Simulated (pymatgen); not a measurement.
# Neutron powder lines of HgTe

HgTe is cubic, space group F4̄3m (No. 216). The neutron powder pattern was calculated from the crystal structure from 10° to 90° for neutrons of 1.494 Å (kinematic theory, the nuclei alone scatter, B factors of 1.0 to 1.1 Å²). Lines under 1 % of the strongest are left out. Each line is drawn as a peak 0.32° wide.

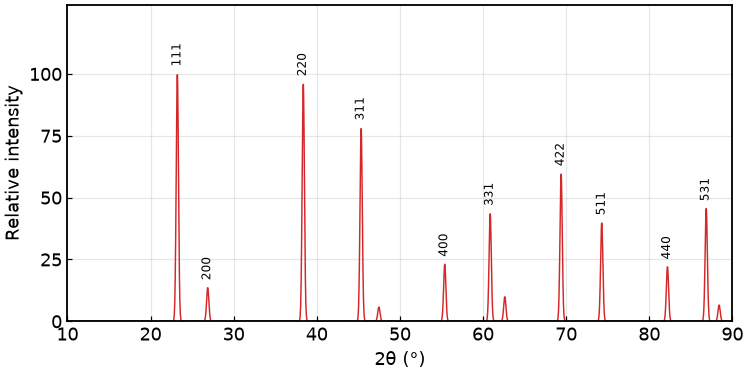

## Exercises

1. What d belongs to the highest line, at 2θ = 23.22°?
2. Where would the line at 69.39° stand with neutrons of 1.8 Å?
3. The line at 69.39° is (422). How long is the edge of the cubic cell?

## Answers

1. d = λ / (2 sin θ) = 1.4940 / (2 × sin 11.610°) = 3.712 Å; the planes are (111).
2. The spacing stays at 1.312 Å, so sin θ = 1.8 / (2 × 1.312) = 0.6860 and 2θ = 86.6°.
3. a = d√24 = 1.312 × 4.899 = 6.43 Å.

The run (pymatgen, neutron powder pattern, HgTe) took 2.4 s on 1 thread of Arm Neoverse N1, shared host.
